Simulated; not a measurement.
# BF₂H₄NOSi: a spread of methods and bases, part 2 of 2

Gaussian basis; the settings change from run to run.

### 7 B2PLYP/def2-SVP

Set apart from the defaults: the search for lower states set to light.

in.yaml reads:

```yaml
crystal:
  periodic: [false, false, false]
  atoms:
    - {symbol: N, position_ang: [0.642103, -1.239952, 0.716962]}
    - {symbol: B, position_ang: [0.467027, 0.087374, 0.297529]}
    - {symbol: O, position_ang: [1.301481, 1.111282, 0.646239]}
    - {symbol: Si, position_ang: [-1.109589, 0.528048, -0.894377]}
    - {symbol: F, position_ang: [-0.628740, 1.149134, -2.283538]}
    - {symbol: F, position_ang: [-2.060801, 1.615621, -0.216838]}
    - {symbol: H, position_ang: [0.014566, -1.977441, 0.448092]}
    - {symbol: H, position_ang: [1.393622, -1.557569, 1.308781]}
    - {symbol: H, position_ang: [2.039139, 0.866641, 1.212289]}
    - {symbol: H, position_ang: [-1.975707, -0.634339, -1.232239]}
basis:
  gaussian: {orbitals: def2-SVP}
hamiltonian: {xc: {name: B2PLYP}}
scf: {lower_state_search: light}
output: {forces: true}
```

Started as:

```console
> dft run in.yaml --threads 4 --pin off --events-out ev --progress --plain --max-ram 10444MiB
```

What it wrote, shortened:

```text
Functional definition: B2PLYP
  name "B2PLYP"
  cite "Grimme, J. Chem. Phys. 124, 034108 (2006) doi:10.1063/1.2148954"
  cite "Becke, Phys. Rev. A 38, 3098 (1988) doi:10.1103/PhysRevA.38.3098"
  cite "Lee, Yang & Parr, Phys. Rev. B 37, 785 (1988) doi:10.1103/PhysRevB.37.785"
[...]
1039 factors; integrals over basis functions are off by at most 1.1e-3 eV
[...]
mean field -17566.06526356 eV, -645.5409917292 hartree, gradient 8.6e-6 eV, S^2 0.000000; 0 other end points of the search recorded, 0 dependent functions left out
10 core orbitals not correlated: weight in the atoms' cores, before any rotation towards them, 1.000 or more for the frozen orbitals, at most 0.000 for the correlated occupied ones
reference -17566.06542030 eV, -645.5409974891 hartree; 18, 18 occupied and 80, 80 virtual orbitals, 1039 factors
second order -29.44516642 eV of doubles, -0.00000000 eV of singles
[...]
Atom 0 at     0.642103    -1.239952     0.716962 Å, force    -0.005097     0.068729    -0.019401 eV/Å
Atom 1 at     0.467027     0.087374     0.297529 Å, force    -0.115217     0.089304    -0.098609 eV/Å
Atom 2 at     1.301481     1.111282     0.646239 Å, force    -0.076447     0.219518    -0.103491 eV/Å
Atom 3 at    -1.109589     0.528048    -0.894377 Å, force     0.322117    -1.165971     0.486173 eV/Å
Atom 4 at    -0.628740     1.149134    -2.283538 Å, force     0.346086     0.441918    -0.978785 eV/Å
Atom 5 at    -2.060801     1.615621    -0.216838 Å, force    -0.666992     0.771995     0.482766 eV/Å
Atom 6 at     0.014566    -1.977441     0.448092 Å, force    -0.174123    -0.230253    -0.069514 eV/Å
Atom 7 at     1.393622    -1.557569     1.308781 Å, force     0.219660    -0.089092     0.172701 eV/Å
Atom 8 at     2.039139     0.866641     1.212289 Å, force     0.121269    -0.096687     0.106015 eV/Å
Atom 9 at    -1.975707    -0.634339    -1.232239 Å, force     0.028743    -0.009462     0.022145 eV/Å
Dipole moment:     0.523561    -0.774330     0.536994 e Å
```

Run time: 2.3 s. Hardware: 4 threads of Intel Xeon 6975P-C, shared host.

Largest force 1.304 eV/Å, dipole 5.18 D.

### 8 revPBE/def2-SVP

This run has multiplicity 3, restricted open-shell orbitals, D3(BJ) dispersion.

in.yaml: that of step 7 with these lines changed.

```diff
@@ -15,4 +15,3 @@
   gaussian: {orbitals: def2-SVP}
-hamiltonian: {xc: {name: B2PLYP}}
-scf: {lower_state_search: light}
-output: {forces: true}
+magnetization: {spin_polarized: false, initial_magnetization: 2}
+hamiltonian: {xc: {name: revPBE}, dispersion: d3bj}
```

The command is unchanged.

What it wrote, shortened:

```text
Functional definition: revPBE
  name "revPBE"
  cite "Zhang & Yang, Phys. Rev. Lett. 80, 890 (1998) doi:10.1103/PhysRevLett.80.890"
  cite "Perdew, Burke & Ernzerhof, Phys. Rev. Lett. 77, 3865 (1996) doi:10.1103/PhysRevLett.77.3865"
[...]
1193 factors; their error is unknown
[...]
mean field -17575.00222681 eV, -645.8694190711 hartree, gradient 6.3e-6 eV, S^2 2.000000; 8 other end points of the search recorded, 0 dependent functions left out
reference -17575.00227233 eV, -645.8694207436 hartree; 29, 27 occupied and 79, 81 virtual orbitals, 1193 factors
Total energy: -17575.45790538 eV, -645.8861649495 hartree
```

Wall time 4.4 s (4 threads of Intel Xeon 6975P-C, shared host).

### 9 B3LYP5/cc-pVDZ

Set apart from the defaults: unrestricted orbitals, a grid of angular degree 47.

in.yaml: that of step 8 with these lines changed.

```diff
@@ -14,4 +14,5 @@
 basis:
-  gaussian: {orbitals: def2-SVP}
-magnetization: {spin_polarized: false, initial_magnetization: 2}
-hamiltonian: {xc: {name: revPBE}, dispersion: d3bj}
+  gaussian: {orbitals: cc-pVDZ, final_grid: {core_spheres: 20, valence_spheres: 16, degree: 47}}
+magnetization: {spin_polarized: true, initial_magnetization: 0}
+hamiltonian: {xc: {name: B3LYP5}}
+output: {forces: true}
```

The command is unchanged.

What it wrote, shortened:

```text
Functional definition: B3LYP5
  name "B3LYP5"
  cite "Stephens, Devlin, Chabalowski & Frisch, J. Phys. Chem. 98, 11623 (1994) doi:10.1021/j100096a001"
  cite "Becke, Phys. Rev. A 38, 3098 (1988) doi:10.1103/PhysRevA.38.3098"
  cite "Lee, Yang & Parr, Phys. Rev. B 37, 785 (1988) doi:10.1103/PhysRevB.37.785"
  cite "Vosko, Wilk & Nusair, Can. J. Phys. 58, 1200 (1980) doi:10.1139/p80-159"
[...]
1011 factors; integrals over basis functions are off by at most 1.1e-3 eV
[...]
mean field -17590.30992574 eV, -646.4319666305 hartree, gradient 1.5e-5 eV, S^2 0.000000; 0 other end points of the search recorded, 0 dependent functions left out
[...]
reference -17590.31016693 eV, -646.4319754942 hartree; 28, 28 occupied and 80, 80 virtual orbitals, 1011 factors
Total energy: -17590.31016693 eV, -646.4319754942 hartree
Atom 0 at     0.642103    -1.239952     0.716962 Å, force    -0.054454     0.167495    -0.075761 eV/Å
Atom 1 at     0.467027     0.087374     0.297529 Å, force    -0.103888    -0.068531    -0.055431 eV/Å
Atom 2 at     1.301481     1.111282     0.646239 Å, force    -0.132537     0.396523    -0.182002 eV/Å
Atom 3 at    -1.109589     0.528048    -0.894377 Å, force     0.696467    -1.921445     0.916148 eV/Å
Atom 4 at    -0.628740     1.149134    -2.283538 Å, force     0.573750     0.771340    -1.729544 eV/Å
Atom 5 at    -2.060801     1.615621    -0.216838 Å, force    -1.194362     1.347409     0.821617 eV/Å
Atom 6 at     0.014566    -1.977441     0.448092 Å, force    -0.215786    -0.282854    -0.086545 eV/Å
Atom 7 at     1.393622    -1.557569     1.308781 Å, force     0.279187    -0.116273     0.220020 eV/Å
Atom 8 at     2.039139     0.866641     1.212289 Å, force     0.274741    -0.139306     0.221915 eV/Å
Atom 9 at    -1.975707    -0.634339    -1.232239 Å, force    -0.123118    -0.154359    -0.050417 eV/Å
Dipole moment:     0.513635    -0.764328     0.527880 e Å
```

Run time: 2.2 s. Hardware: 4 threads of Intel Xeon 6975P-C, shared host.

Largest force 2.240 eV/Å, dipole 5.10 D, ⟨S²⟩ 0.000.

### 10 PBEsol/def2-TZVPP

in.yaml: that of step 9 with these lines changed.

```diff
@@ -14,5 +14,4 @@
 basis:
-  gaussian: {orbitals: cc-pVDZ, final_grid: {core_spheres: 20, valence_spheres: 16, degree: 47}}
-magnetization: {spin_polarized: true, initial_magnetization: 0}
-hamiltonian: {xc: {name: B3LYP5}}
+  gaussian: {orbitals: def2-TZVPP}
+hamiltonian: {xc: {name: PBEsol}}
 output: {forces: true}
```

The command is unchanged.

What it wrote, shortened:

```text
Functional definition: PBEsol
  name "PBEsol"
  cite "Perdew et al., Phys. Rev. Lett. 100, 136406 (2008) doi:10.1103/PhysRevLett.100.136406"
  cite "Perdew, Burke & Ernzerhof, Phys. Rev. Lett. 77, 3865 (1996) doi:10.1103/PhysRevLett.77.3865"
  parent pbesol
[...]
1311 factors; their error is unknown
[...]
mean field -17539.77781787 eV, -644.5749459184 hartree, gradient 1.1e-5 eV, S^2 0.000000; 0 other end points of the search recorded, 0 dependent functions left out
[...]
reference -17539.77785893 eV, -644.5749474273 hartree; 28, 28 occupied and 225, 225 virtual orbitals, 1311 factors
Total energy: -17539.77785893 eV, -644.5749474273 hartree
Atom 0 at     0.642103    -1.239952     0.716962 Å, force    -0.052700     0.274128    -0.098428 eV/Å
Atom 1 at     0.467027     0.087374     0.297529 Å, force    -0.174404     0.019966    -0.124284 eV/Å
Atom 2 at     1.301481     1.111282     0.646239 Å, force    -0.274949     0.369277    -0.274546 eV/Å
Atom 3 at    -1.109589     0.528048    -0.894377 Å, force     0.262383    -0.247401     0.237607 eV/Å
Atom 4 at    -0.628740     1.149134    -2.283538 Å, force     0.118885     0.147140    -0.350227 eV/Å
Atom 5 at    -2.060801     1.615621    -0.216838 Å, force    -0.242895     0.265014     0.171485 eV/Å
Atom 6 at     0.014566    -1.977441     0.448092 Å, force    -0.305579    -0.349588    -0.133701 eV/Å
Atom 7 at     1.393622    -1.557569     1.308781 Å, force     0.365903    -0.150496     0.287709 eV/Å
Atom 8 at     2.039139     0.866641     1.212289 Å, force     0.444262    -0.149208     0.341627 eV/Å
Atom 9 at    -1.975707    -0.634339    -1.232239 Å, force    -0.140906    -0.178831    -0.057242 eV/Å
Dipole moment:     0.489017    -0.738630     0.505033 e Å
```

It took 1.6 s on 4 threads of Intel Xeon 6975P-C, shared host.

Largest force 0.580 eV/Å, dipole 4.90 D.

### 11 All runs side by side

| level | charge | multiplicity | geometry | functions | energy (eV) | time |
| --- | --- | --- | --- | --- | --- | --- |
| PBEsol/STO-3G | 0 | 1 | relaxed | 38 | -17304.569 | 0.45 s |
| HSE06/6-31G* | 0 | 3 | relaxed | 102 | -17575.026 | 5.5 s |
| CAM-B3LYP/def2-SVPD | 0 | 1 | relaxed | 165 | -17584.011 | 3.2 s |
| wPBEh/def2-SVPD | 0 | 3 | shaken | 165 | -17563.148 | 9 s |
| wB97X-V/pcseg-2 | 0 | 1 | shaken, point charge | 240 | -17579.357 | 4.6 s |
| B2PLYP/def2-SVP | 0 | 1 | relaxed | 108 | -17574.016 | 2.3 s |
| revPBE/def2-SVP | 0 | 3 | relaxed | 108 | -17575.458 | 4.4 s |
| B3LYP5/cc-pVDZ | 0 | 1 | relaxed | 108 | -17590.310 | 2.2 s |
| PBEsol/def2-TZVPP | 0 | 1 | relaxed | 253 | -17539.778 | 1.6 s |

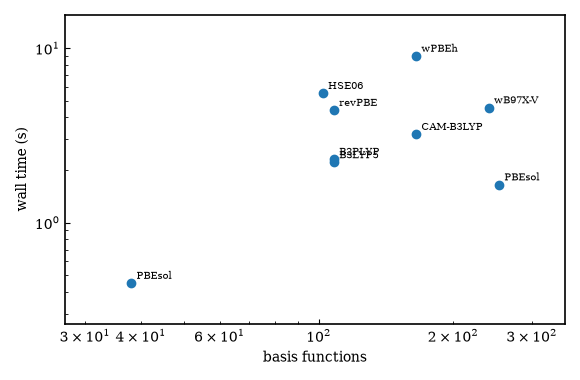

Wall time against the number of basis functions (shared host).

### 12 Outcome

This closing draws on all 2 parts.

| quantity | value |
| --- | --- |
| runs | 9 |
| quickest | PBEsol/STO-3G, 0.45 s |
| slowest | wPBEh/def2-SVPD, 9 s |
| spread of total energies, same state and geometry | 285.7 eV |
| dipole, same state and geometry | 3.81 to 5.18 D |

What this shows: wPBEh/def2-SVPD took 20 times as long as PBEsol/STO-3G. The jobs differ in tasks and options as well as level. Total energies at one charge and spin differ by 286 eV between levels, so only differences within one level mean anything. At the PBE0-D4/def2-TZVP geometry and in the same state, the sound runs without point charges leave forces up to 3.98 eV/Å (PBEsol/STO-3G). At that geometry and state the dipole changes by 36 % between the lowest and highest value.
